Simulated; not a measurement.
# EuNi₂Si₂: which moments are parallel?

EuNi₂Si₂ in the tetragonal space group I4/mmm. Collinear spins, PBEsol+U. Arrows show the moments; their direction in space is only a way to draw them. Other atoms are drawn small. Thin lines mark a cell that repeats in the calculation.

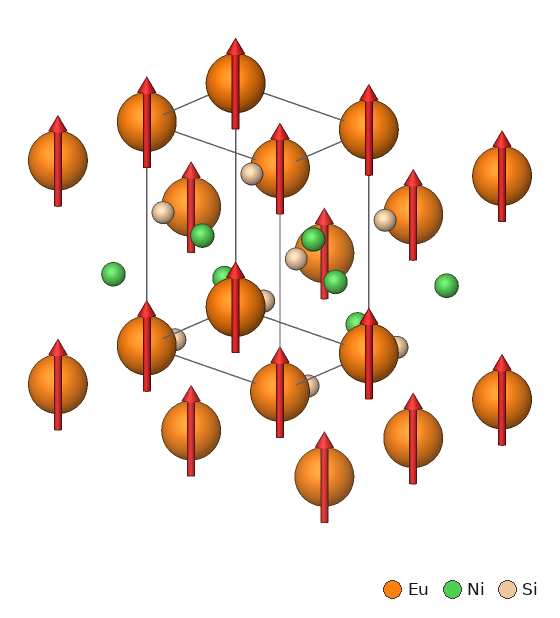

The Eu atoms carry 6.84 μB each, as the program attributes them to the atoms. The cell that ran holds one such atom, so the moments of all Eu atoms are parallel by construction. One run doesn't tell whether another order has a lower energy.

Run time: 2.3 min on 4 threads of Intel Xeon Platinum 8259CL at 2.50GHz (Skylake/Cascade Lake), shared host (SCF, PBEsol+U, spin-polarised, EuSi2Ni2, 5 atoms, k-mesh 14×14×14, cutoff 420 eV).
